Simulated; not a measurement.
# TaS2: the cost of one run

Computed with an electronic-structure code (DFT PBE+D3(BJ), scalar-relativistic, plane waves, PAW, unless a step's input says otherwise).

## (1) The starting structure

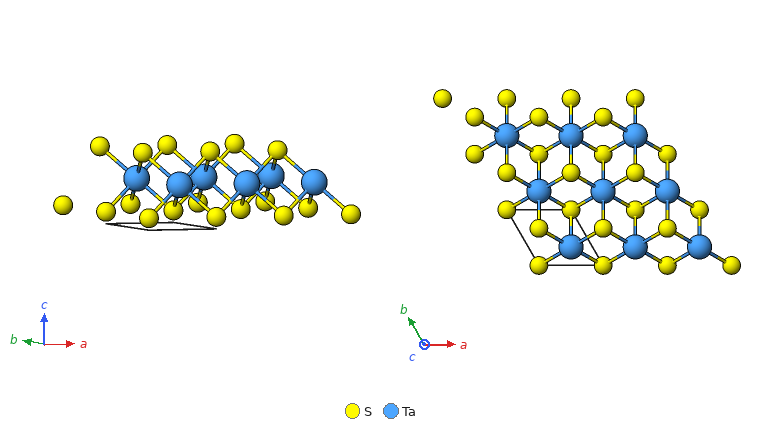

Start, viewed from the side (left, normal up) and from above (right); sulfur yellow, tantalum blue; 3×3 surface cells (two deep in side views), with atoms on the cell's edges repeated; the outline under the slab is one cell, and the vacuum is left out.

Structure file:

```
S Ta
1.0
     3.38181    0.00000    0.00000
    -1.69091    2.92874    0.00000
     0.00000    0.00000   23.03027
S Ta
2 1
Direct
  0.00000 0.00000 0.43421
  0.33333 0.66667 0.56579
  0.66667 0.33333 0.50002
```

Free-standing sheet.

## (2) Relaxing the sheet and its cell in the plane

Contents of input.yaml:

```yaml
crystal:
  lattice:
    - [3.38181247, 0.0, 0.0]
    - [-1.69090623, 2.92873551, 0.0]
    - [0.0, 0.0, 23.0302740709]
  atoms:
    - { symbol: S, position: [0.0, 0.0, 0.4342110723] }
    - { symbol: Ta, position: [0.66666667, 0.33333333, 0.5000236508] }
    - { symbol: S, position: [0.33333333, 0.66666667, 0.5657889277] }
basis:
  ecutwfc: 420.0
  fft_grid_basis: typed
kpoints:
  mp_grid: { grid: [12, 12, 1] }
hamiltonian:
  xc: pbe
  dispersion: d3bj
  pseudopotentials: { kind: paw }
scf:
  occupations: { method: gaussian, width: 0.05 }
output:
  forces: true
  eigenvalues: true
  stress: true
efield:
  axis: 3
  dipole_correction: true
  ramp_width: 0.04
relax:
  adjacent_minimum: "off"
  f_tol: 0.02
  max_steps: 60
  cell: { fix: [c, alpha, beta], stress_tol: 0.05 }
```

Run with:

```sh
$ dft run input.yaml --threads 1 --pin off --max-ram 2211MiB --backend cpu --events-out ev --progress --plain --runs-dir out
```

**Question.** How long does this run take on 1 thread of Arm Neoverse N1, shared host, and how much memory does it need?

About 51 s, with a peak of 0.41 GiB.
